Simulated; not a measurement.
Run report: TaN (charge +6), single-point calculation

The run: single-point calculation of TaN (2 atoms in the cell, total charge +6). Method and program: DFT, LDA, plane waves, PAW, PAW set soft_1, no spin polarisation.

The structure derives from an entry of the Crystallography Open Database. Some settings of this run were made unusual or wrong on purpose.

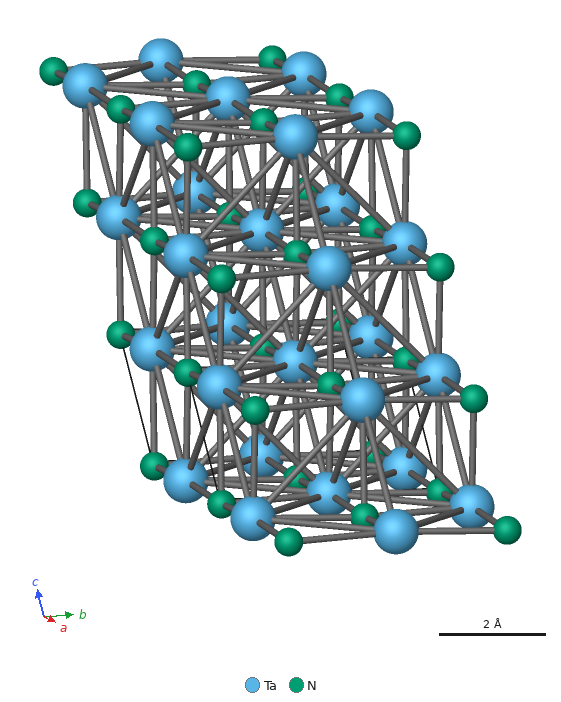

Figure 1. The structure as given in the input (ball-and-stick view of the cell 2 times as large as that of the calculation, set on its symmetry axes, repeated 2 × 1 × 3, seen slightly off an axis). Near neighbours in the crystal (not all of them lie inside the picture): Ta has 6 N at 2.04 to 2.31 Å and 12 Ta at 3.07 Å; N has 6 Ta at 2.04 to 2.31 Å.

## What the run reported

| quantity | value |
| --- | --- |
| outcome | converged |
| space group (tolerance 0.01 Å) | Cm (8) |
| electrons treated | 12 |
| free energy | −10161.4275 eV |
| Fermi energy | 12.825 eV |
| gap on the k-point mesh | none (metallic) |
| pressure | 423.64 GPa |
| largest force (length of the vector) | 4.181 eV/Å |
| hardware | 1 thread of AMD EPYC (Zen 3), 32 GiB of memory available, shared host |
| wall time | 50 s |
| peak memory | 0.9 GiB |

A setting was made wrong on purpose: a charge that the system can't hold (`total_charge`). The cell cannot bind or give up so many electrons; the background charge dominates. The program still converged, but the numbers can't be taken as results for the intended system. Warnings of the run: the PAW datasets were made with another functional.

## Input
```yaml
crystal:
  lattice:
    - [0.0, 2.1738356505, 2.1738356505]
    - [2.1738356505, 0.0, 2.1738356505]
    - [2.1738356505, 2.1738356505, 0.0]
  atoms:
    - { symbol: Ta, position: [0.4989139126, 0.5032582621, 0.5010860874] }
    - { symbol: "N", position: [0.0140304995, -0.0420914985, -0.0140304995] }
basis:
  ecutwfc: 520.0
kpoints:
  mp_grid: { grid: [18, 18, 18] }
hamiltonian:
  xc: lda
  pseudopotentials: { kind: paw, paw: { folder: soft_1 } }
scf:
  occupations: { method: gaussian, width: 0.15 }
  max_iter: 60
output:
  forces: true
  eigenvalues: true
  stress: true
total_charge: 6
```

Run as:
```bash
dft run input.yaml --threads 1 --pin off --max-ram 2048MiB --backend cpu --events-out ev --progress --plain --runs-dir out
```

## The program's output
```
Warning: [file] the record states the generating functional pbe (its physics header spells it `PBE`), which answers neither for hamiltonian.xc's functional nor for the lda family's — results may be inconsistent (PPs are generated against a specific XC)
Warning: [file] the record states the generating functional pbe (its physics header spells it `PBE`), which answers neither for hamiltonian.xc's functional nor for the lda family's — results may be inconsistent (PPs are generated against a specific XC)
Engine: dft, x86_64-unknown-linux-gnu
Pseudopotentials: kind: paw
Pseudopotential: Ta, paw, valence charge 13, recommended cutoff 420 eV (normal), [file]
Pseudopotential: N, paw, valence charge 5, recommended cutoff 420 eV (normal), [file]
Functional definition: SPW92
  exchange = slater_x
  correlation = pw_c
Crystal: 2 atoms, lattice volume = 20.545 Å³
Basis set: ecut = 520 eV, 537 PW (Γ)
Bands: 10, of which v1, the nominal top of the filled ones, is band 6 counted from 1 (5 counted from 0)
Symmetry: 2 space group operations
Space group: Cm (ITA 8), of the structure as read, at distance tolerance 2.7e-5 Å
k-points: 1550 of 5832 (time reversal used)
Non-local potential: Ta, projectors of the file, l = 0: 3, l = 1: 2, l = 2: 2, l = 3: 1
Non-local potential: N, projectors of the file, l = 0: 2, l = 1: 2, l = 2: 1
PAW form: soft (Blöchl's): semilocal exchange-correlation on the pseudo side does not see the compensation charge
PAW frozen core: Ta, regenerated for the run's functional, and the local potential with it (the file was generated under x = pbe(κ = 0.804, μ = 0.2195149727645171), c = pbe(β = 0.06672455060314922))
PAW frozen core: N, regenerated for the run's functional, and the local potential with it (the file was generated under x = pbe(κ = 0.804, μ = 0.2195149727645171), c = pbe(β = 0.06672455060314922))
PAW one-centre angular grid: Ta, 590 points (default); XC on 64 Gauss nodes
PAW one-centre angular grid: N, 110 points (default); XC on 64 Gauss nodes
Initial density: superposition of atomic densities (chi_scale 0.1, normalization cell, long waves kept (reshape's long-wave potential 0.00 eV rms))
Initial wavefunctions: pseudopotential atomic-orbital guess
Functional: x = slater, c = lda
SCF iter   1: F=—  HF=-10181.405891 eV  |F-HF|=—  |Δ(HF+E_count)|=         —  Δρ=4.25e-1  dr2=3.66e1  ethr=3.10e-3  ⟨swp⟩=5.0  Hψ=89617  notcnv=0
preconditioner: auto → none  [metal: Δε(μ)=0.001 eV  Ē_g=7.865 eV  σ=0.150 eV  W_gap=0.00  n_scr=0 (ndim 8)  ℏωp=16.4 eV  f_vac=0.000  D(μ)=2.34/eV (n_scr^D=26)]
SCF iter   2: F=—  HF=-10162.854933 eV  |F-HF|=—  |Δ(HF+E_count)|=    1.86e1  Δρ=1.37e-1  dr2=3.06e0  ethr=3.10e-3  ⟨swp⟩=4.0  Hψ=55461  notcnv=0  defer=135
SCF iter   3: F=—  HF=-10161.436375 eV  |F-HF|=—  |Δ(HF+E_count)|=    1.42e0  Δρ=2.51e-2  dr2=1.07e-1  ethr=3.10e-3  ⟨swp⟩=3.1  Hψ=36616  notcnv=0  defer=131
SCF iter   4: F=—  HF=-10161.423734 eV  |F-HF|=—  |Δ(HF+E_count)|=   1.26e-2  Δρ=9.20e-3  dr2=5.95e-3  ethr=8.92e-4  ⟨swp⟩=2.1  Hψ=31164  notcnv=0  defer=128
SCF iter   5: F=—  HF=-10161.427692 eV  |F-HF|=—  |Δ(HF+E_count)|=   3.96e-3  Δρ=1.62e-3  dr2=4.05e-4  ethr=4.96e-5  ⟨swp⟩=2.4  Hψ=22767  notcnv=0  defer=124
SCF iter   6: F=—  HF=-10161.427544 eV  |F-HF|=—  |Δ(HF+E_count)|=   1.48e-4  Δρ=4.05e-4  dr2=3.10e-5  ethr=3.38e-6  ⟨swp⟩=2.0  Hψ=19177  notcnv=0  defer=124
SCF iter   7: F=—  HF=-10161.427528 eV  |F-HF|=—  |Δ(HF+E_count)|=   1.59e-5  Δρ=7.83e-5  dr2=9.67e-7  ethr=2.59e-7  ⟨swp⟩=2.0  Hψ=19583  notcnv=0  defer=123
SCF iter   8: F=-10161.427528 eV  HF=-10161.427528 eV  |F-HF|=1.18e-8  |Δ(HF+E_count)|=   4.07e-7  Δρ=1.12e-5  dr2=1.62e-8  ethr=8.33e-10  ⟨swp⟩=9.5  Hψ=105221  notcnv=0
SCF 1 converged in 8 iterations: F = -10161.427528 eV  dr2 = 1.62e-8
  greatest PAW one-centre occupation: 0.999 electrons in one spin orbital (limit 2), on the Ta atom at site 0 (counted from 0), in its partial waves of l = 0
```

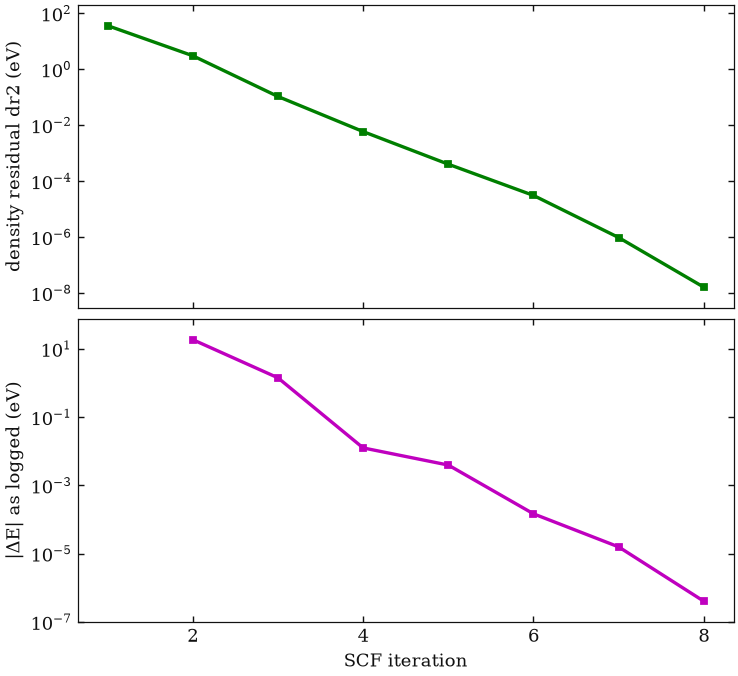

Figure 2. Convergence of the self-consistent field: density residual dr2 and size of the energy change against the SCF iteration. The residual falls at every step.

```
SCF converged after 8 iterations
Free energy (F): -10161.427528 eV
Harris-Foulkes:  -10161.427528 eV  (|F-HF|=1.18e-8)
Internal energy: -10161.394758 eV  (E = F + TS)
E sigma→0 (E₀):  -10161.411143 eV
Entropy (-TS):   -0.032769 eV (-16.385 meV/atom)
Fermi energy:    12.825154 eV
--- Per-component energies (eV) ---
  E_band       = -142.084642
  E_kinetic    = 368.901547
  E_local      = -559.220326  (includes V_loc(G=0)·N_el)
  E_nonlocal   = 21.442991
  E_hartree    = 177.021960
  E_xc         = -304.203554
  E_vxc        = -215.690060  (∫ρ·V_xc dr)
  E_paw        = -8160.175504  (= ΣΔE_a)
  E_vpaw       = -111.561868  (= ΣTr[D̂ρ^β])
  E_aug_tail   = 0.000020  (compensation charges beyond the density's cutoff)
  E_ewald      = -1705.500933
  E_core_change = 0.339041  (= ΣΔE_core)
  E_smearing   = -0.032769  (= −TS)
  E_closure    = -0.000000  (closes the sum)
  E_deformation_potential = 174.989892  (in the stress; not in F)
  Σ components = -10161.427528   (vs F -10161.427528, Δ=0.00e0)
--- Forces (eV/Å), atoms counted from 1 ---
  atom   1  Ta    -3.79861654     0.00000000    -1.74671090
  atom   2  N      3.79857884     0.00000000     1.74676191
  max |Σ_I F_I| component: 5.10e-5 eV/Å
--- Stress (GPa, compression-positive) ---
      432.505554       0.000000      -6.102394
        0.000000     417.394265       0.000000
       -6.102393       0.000000     421.015420
  P = ⅓ Tr σ = 423.6384 GPa (4236.384 kbar)
--- Band table (eV; the first three rows and the last of 1550) ---
  k-point 0: bands = ["-46.8362", "-12.7910", "-12.7327", "-12.7221", "1.4413", "14.3779", "14.4447", "14.4679", "22.5464", "22.7433"]
  k-point 1: bands = ["-46.8345", "-12.8109", "-12.7399", "-12.7280", "1.4973", "14.2014", "14.3782", "14.4774", "22.5506", "22.7460"]
  k-point 2: bands = ["-46.8294", "-12.8830", "-12.7546", "-12.7356", "1.6590", "13.8647", "14.1792", "14.3576", "22.5475", "22.8814"]
  k-point 1549: bands = ["-46.7594", "-13.4296", "-13.0681", "-12.9948", "1.9813", "13.6593", "14.1139", "14.2495", "20.0632", "25.7499"]
```
